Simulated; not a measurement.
**BP (F-43m): refractive index against wavelength**

The refractive index of BP (F-43m) below the direct gap (3.40 eV on the mesh) is read from one computed spectrum, n = √(Re ε).

Cell: a, b, c = 3.209, 3.209, 3.209 Å (primitive vectors), 2 atoms.

Method: PBE, independent particles, k-mesh 8×8×8 with interpolation inside its cells, Gaussian parameter 0.1 eV.

Launch of the response step: `dft run input.yaml --threads 4 --pin off --max-ram 8192MiB --backend cpu --events-out ev --progress --plain --runs-dir out`. The run took 5 s, on 4 threads of AMD EPYC (Zen 3), on a shared host.

```
wavelength (nm)  photon energy E (eV)       n
           1550                 0.800  3.1073
           1310                 0.946  3.1182
           1064                 1.165  3.1382
            850                 1.459  3.1729
            700                 1.771  3.2215
            633                 1.959  3.2573
            532                 2.331       ?
```

In the single-oscillator model n² − 1 = E₀E_d/(E₀² − E²), so 1/(n² − 1) = E₀/E_d − E²/(E₀E_d) is linear in E².

Working, on the rows shown:

| x = E² (eV²) | y = 1/(n² − 1) |
| --- | --- |
| 0.639837 | 0.115536 |
| 0.895757 | 0.114637 |
| 1.35784 | 0.113016 |
| 2.12762 | 0.110286 |
| 3.13716 | 0.106632 |
| 3.83641 | 0.104058 |

Means: x̄ = 1.9991, ȳ = 0.11069. Σ(x − x̄)(y − ȳ) = -0.02929, Σ(x − x̄)² = 8.164. Slope = -0.02929 / 8.164 = -0.003588; intercept = ȳ − slope · x̄ = 0.11787. Turned back into n, the line misses the rows shown by at most 0.00069.

Predict the last column of the withheld row from the fit.

At x = 5.4314 the line gives y = 0.09838, that is 3.3414. The run gave 3.3473, so the extrapolation is off by 0.0059, 2 % of the range in the table.

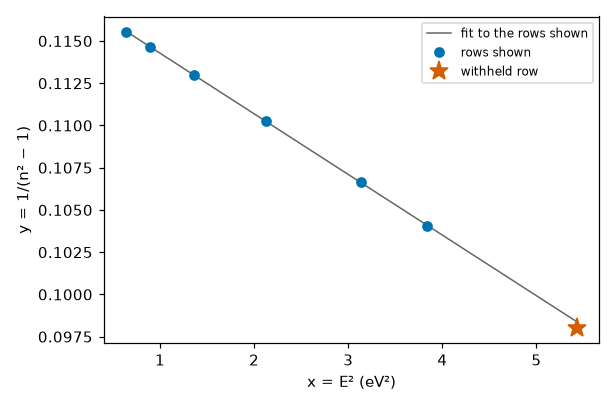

Refitted with all rows, the slope is -0.00365 and the intercept 0.11797. These give E₀ = √(intercept/−slope) = 5.69 eV and E_d = E₀/intercept = 48.2 eV; E₀ is 1.7 times the direct gap. The electronic limit at long wavelengths, without lattice vibrations, is n = √(1 + 1/intercept) = 3.078. Excitons are left out and so are local fields; PBE gaps are as a rule too small.

[Logs are printed without paths, hosts, clocks, repeated set-up lines and the standing remarks that a program may print on its own settings, such as how far it seeks lower states.]
